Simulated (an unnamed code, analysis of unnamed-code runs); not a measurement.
# Capture and optical transitions at V_O in Al2O3 (R-3c) (+1/0), part 3 of 3

Aim: the energy curves of two charge states of V_O in Al2O3 (R-3c) along the line between their structures, and what follows for transitions and capture. Model: a cell of 80 host atoms with 1 O taken out, both states relaxed beforehand.

unnamed code; plane-wave PAW DFT, PBE; two charge states of a defect supercell on the line between their minima, with what follows for optical transitions and capture.

So far. Step 8 (Masses of the carriers): Second differences of the edge levels at 0.03 Å⁻¹, averaged as inverse masses over directions and degenerate bands, give 0.37 mₑ for electrons and 0.95 mₑ for holes (no spin–orbit coupling). They enter the Sommerfeld factor and the thermal velocity alone.

## 12. Line shape with phonon sidebands

Level of this step: sum-sidebands on PBE runs: Huang-Rhys factors of the cell's modes and generating-function line shapes; PAW set nc+soft_1 (unnamed code).

One effective mode gives only a mean. Projecting the change of structure on the computed modes gives a Huang–Rhys factor for each, and their generating function the shape of the band.

The input, cc1.sidebands.yaml:

```yaml
coupling:
  runs:
    modes: phon.q0.run
    ground: q0.relax_smeared.run
    excited: qp1_M1.relax_smeared.run
zero_phonon_energy: "3.121 eV"
zero_phonon_broadening: "7 meV"
mode_broadening: "4 meV"
energy_range: ["1.46 eV", "4.78 eV"]
energy_step: "7 meV"
temperatures: [10, 300]
```

Started as:

```bash
$ dft sum-sidebands cc1.sidebands.yaml
```

The log of the run:

```text
Huang–Rhys factor  18.6554
relaxation energy  1.0510 eV
geometry change    1.9091 √u Å, Huang–Rhys factor 18.6562 from it alone, 1.59e-1 of its square left out
force change       0.0032 eV/(√u Å), Huang–Rhys factor 0.0000 from it alone, 6.74e-1 of its square left out
ground notices     check_enabled, cutoff_auto_derived, mixing_algorithm_auto_resolved, n_bands_auto_derived, relaxation_start_displaced, relaxation_steps_stop_looser, structure_snapped_to_symmetry_deviation_below_warning_threshold
excited notices    check_enabled, cutoff_auto_derived, end_state_compared, mixing_algorithm_auto_resolved, n_bands_auto_derived, relaxation_start_displaced, relaxation_steps_stop_looser, structure_snapped_to_symmetry_deviation_below_warning_threshold
note: q0.relax_smeared.run: the other state has another charge; in a polar crystal, type polar_host for the relaxation beyond the cell

   mode (eV)       factor
     0.03012    1.3569e-5
     0.03429     1.3017e0
     0.03429     3.9442e0
     0.04167    3.6387e-1
     0.04200    9.0936e-6
     0.04425    5.2172e-2
     0.04491    8.2459e-7
     0.04664    7.4967e-1
[...]
0.07990     1.2191e0
     0.08068    4.8864e-1
     0.08221    1.3666e-6
     0.08279    8.1132e-1

T = 10.0 K, Debye–Waller factor 7.9075e-9, zero-phonon share of the emission 2.5938e-8
 photon (eV)    emission (1/eV)  absorption (1/eV)
     1.46000          3.9552e-2          1.0885e-4
     1.46700          4.2190e-2          1.0996e-4
     1.47400          4.4984e-2          1.1107e-4
     1.48100          4.7942e-2          1.1219e-4
     1.48800          5.1073e-2          1.1333e-4
     1.49500          5.4385e-2          1.1448e-4
     1.50200          5.7886e-2          1.1563e-4
     1.50900          6.1584e-2          1.1680e-4
[...]
T = 300.0 K, Debye–Waller factor 1.1994e-11, zero-phonon share of the emission 3.8965e-11
 photon (eV)    emission (1/eV)  absorption (1/eV)
[...]
4.75700          3.6704e-3          2.0744e-1
     4.76400          3.6669e-3          1.9892e-1
     4.77100          3.6633e-3          1.9067e-1
     4.77800          3.6599e-3          1.8270e-1
```

It took 1.1 s on 4 threads of Arm Neoverse V2, shared host.

Huang–Rhys factor 18.66, relaxation energy 1.051 eV.

Read off the spectra:

```tsv
T (K)	Debye-Waller factor	zero-phonon share of emission	emission peak (eV)	emission mean (eV)	emission width at half height (eV)	absorption peak (eV)	absorption width at half height (eV)
10	7.9e-9	2.6e-8	2.19	2.18	0.56	4.16	0.602
300	1.2e-11	3.9e-11	2.20	2.20	0.623	4.16	0.665
```

The zero-phonon share of the emitted photons exceeds the Debye–Waller factor because emission is weighted by the cube of the photon energy.

Modes that hold over 1 % of the sum:

```tsv
mode (meV)	partial Huang–Rhys factor
34.3	1.302
34.3	3.944
41.7	0.364
46.6	0.750
48.8	0.719
52.2	0.460
53.3	1.070
61.0	2.476
62.5	0.193
68.7	2.838
73.3	1.689
79.9	1.219
80.7	0.489
82.8	0.811
```

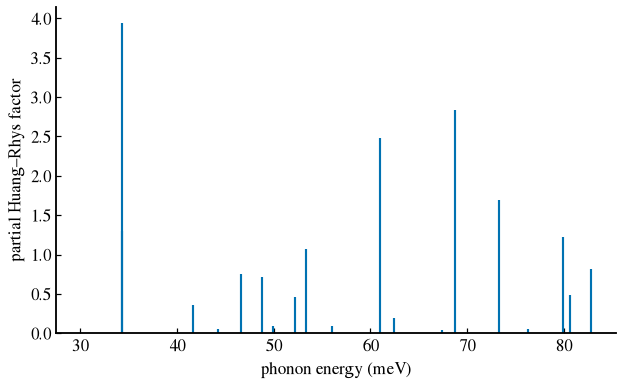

Partial Huang–Rhys factors of the modes.

Table of emission by photon energy:

```tsv
photon energy (eV)	10 K (eV⁻¹)	300 K (eV⁻¹)
1.50	0.0569	0.0719
1.75	0.383	0.399
2.00	1.23	1.13
2.25	1.59	1.46
2.50	0.652	0.765
2.75	0.0660	0.146
3.00	0.0102	0.0168
3.25	0.00692	0.00727
3.50	0.00557	0.00568
3.75	0.00482	0.00487
4.00	0.00436	0.00437
4.25	0.00405	0.00405
4.50	0.00383	0.00383
4.75	0.00369	0.00367
```

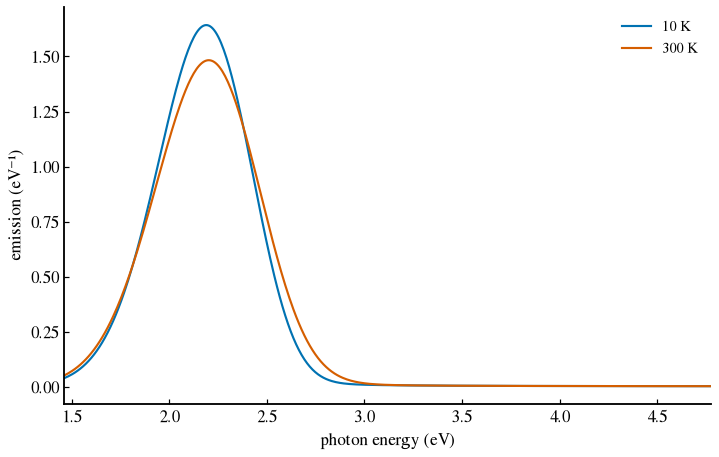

Emission, plotted against photon energy.

Absorption against photon energy; read off at these points:

```tsv
photon energy (eV)	10 K (eV⁻¹)	300 K (eV⁻¹)
1.500	1.2e-4	1.2e-4
1.750	1.6e-4	1.7e-4
2.000	2.4e-4	2.4e-4
2.250	3.4e-4	3.5e-4
2.500	5.1e-4	5.2e-4
2.750	8.0e-4	8.3e-4
3.000	0.00136	0.00145
3.250	0.00280	0.00484
3.500	0.0273	0.0595
3.750	0.369	0.431
4.000	1.26	1.17
4.155	1.53	1.39
4.162	1.53	1.39
4.250	1.43	1.33
4.500	0.688	0.728
4.750	0.168	0.216
```

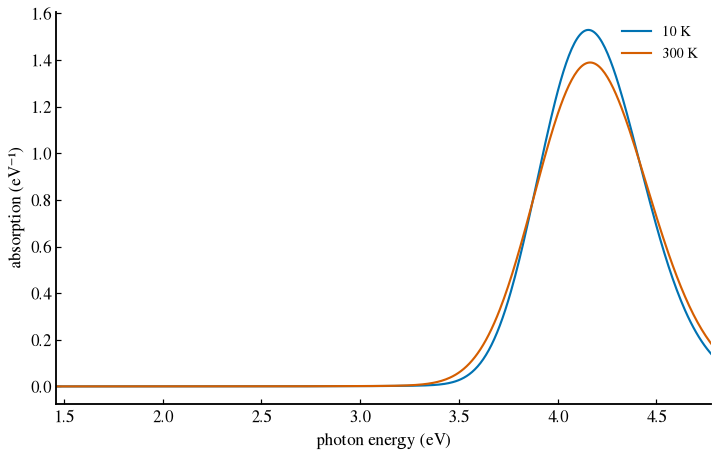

Absorption against photon energy.

The width given to each mode stands in for the continuum of phonons. With 15.0 meV in place of 4.0, the emission peak at 10 K goes from 2.188 to 2.195 eV; the factors don't depend on it. The printed width spans the outermost points at half height, so it can jump when a separate sideband passes that height.

## 13. What came out

```yaml
level_plus_1_over_0_above_the_valence_top: 2.73 eV
delta_q: 1.91 amu½ Å
relaxation_energy_of_charge_plus_1: 1.03 eV
relaxation_energy_of_charge_0: 0.89 eV
effective_phonon_of_charge_0: 44 meV
huang_rhys_factor_of_charge_0: 20.0
vertical_level_plus_1_to_0: 4.06 eV above the valence top
vertical_level_0_to_plus_1: 1.24 eV above the valence top
coupling_to_the_filled_band_states_v2_v3_v4: 0.011 eV amu⁻½ Å⁻¹
coupling_to_the_empty_band_states_c1: 0.22 eV amu⁻½ Å⁻¹
huang_rhys_factor_from_the_modes: 18.66
zero_phonon_share_of_the_emission_at_10_k: 2.6e-8
emission_peak_at_300_k: 2.20 eV
```

A change of charge +1/0 moves the atoms by ΔQ = 1.91 amu½ Å and the cell's lattice takes up 1.03 eV (charge +1) and 0.89 eV (charge 0). From the lower to the upper state's minimum the largest moves are about 0.21 Å, by 2 Al atoms, 1.8 Å from the defect's centre. From the cell's curves alone, an electron falling from the conduction bottom emits at 2.23 eV, and lifting it back takes 4.15 eV. For +1 to 0, the corrected one-particle levels (3.41 and 4.86 eV) miss the vertical level from total energies (4.06 eV) by up to 0.80 eV; PBE's curvature in the occupation and the error of the finite-size corrections both go into that miss. For 0 to +1, the corrected one-particle levels (2.25 and 0.44 eV) miss the vertical level from total energies (1.24 eV) by up to 1.01 eV; PBE's curvature in the occupation and the error of the finite-size corrections both go into that miss. With the corrections the emission is 1.79 eV, not 2.23: the difference comes from what the ions beyond the cell would take up later and the corrections and alignments at the two structures. The electron coefficient changes by a factor of 2.3 with a broadening of 1.2 phonon quanta. Capture of an electron releases 3.12 eV, and the run prints C = 3.7e-23 cm³/s at 300 K. It leaves out the ions beyond the cell, which in this polar host take up energy too and can raise a small rate by many orders of magnitude, so no verdict rests on it. The hole coefficient changes by a factor of 0.93 with a broadening of 0.5 phonon quanta. Capture of a hole releases 2.73 eV, and the run prints C = 1.9e-15 cm³/s at 300 K. It leaves out the ions beyond the cell, which in this polar host take up energy too and can raise a small rate by many orders of magnitude, so no verdict rests on it. Mode by mode, S = 18.66, with the largest part (3.94) on the mode at 34 meV; the zero-phonon line holds 2.6e-8 of the emission at 10 K and 3.9e-11 at 300 K. Only the displaced atoms' modes count, so soft and long-range modes are missing, and the held neighbours change those that count, so S and the zero-phonon share are rough. The log puts 16 % of the squared change of structure outside these modes. The line gave 20.04 with one mode for all atoms of the cell. The band states that the cell holds at the zone centre lie 0.26 eV farther apart than the gap, either because an edge doesn't fold onto this point or because the defect and the small cell push them apart; a coupling or rate may be that of a state off the edge. One coordinate stands for all modes. Where the curves cross high up or not at all, a rate falls steeply with the energy released, so the functional's gap error can move it by orders of magnitude. Ions beyond the cell can't answer the change of charge, so relaxation energies and S on the line, which come from uncorrected cell energies, are too small in ionic hosts, in small cells by a factor that can pass two. The runs told in this session's steps took 8.3 min of wall time together, on 4 threads. Keep in mind: sampling at the zone centre alone can move energies of charged and open-shell states by tenths of an eV or more in cells of this size; PBE makes the gap too small and tends to spread out bound carriers.

[Logs are printed without paths, hosts, clocks, repeated set-up lines and the standing remarks that a program may print on its own settings, such as how far it seeks lower states.]

[Hosts, paths, dates, database ids (printed as entryN), source tags and the programs' standing remarks are cut or masked in the printed files.]

[For some hosts the program warned that the k-mesh of the response run may be too coarse for force constants and the static dielectric constant; such warnings are not shown here.]
